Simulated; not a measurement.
# AlN: phonon dispersion

AlN (space group F4̄3m, No. 216); a = 4.342 Å. The phonons were computed with LDA by density-functional perturbation theory on 4 × 4 × 4 wavevectors (a plane-wave cutoff of 420 eV and 8 × 8 × 8 k-points), at the computed lattice constants. Acoustic and optical branches have colours of their own. The density of states beside it is slightly smoothed.

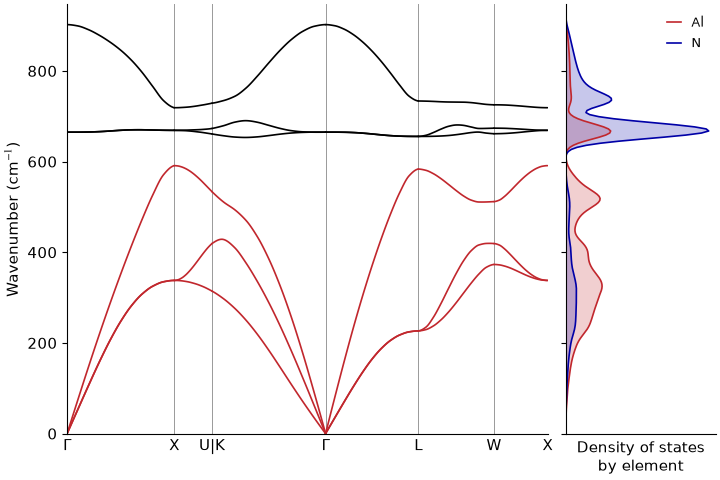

With two atoms in the primitive cell there are six branches, three of them acoustic. On the lines shown the spectrum ends at 902 cm⁻¹, at Γ. Between 591 and 653 cm⁻¹ there are no modes; this gap parts the acoustic from the optical branches on these lines. The density of states peaks near 668 cm⁻¹; half of all modes lie below 591 cm⁻¹. With these modes the heat capacity at 300 K is 60 % of the Dulong–Petit value. Close to Γ the long-range electric field of the longitudinal optical vibrations matters: towards X the highest mode starts at 902 cm⁻¹, while without that field no zone-centre mode would lie above 665 cm⁻¹.

AlN normally takes another structure (P6₃mc).

The run (DFPT phonons, LDA, AlN, 2 atoms, k-mesh 8×8×8, cutoff 420 eV, q-mesh 4×4×4) took 9.8 s on 4 threads of AMD EPYC 9R14 (Zen 4), shared host.
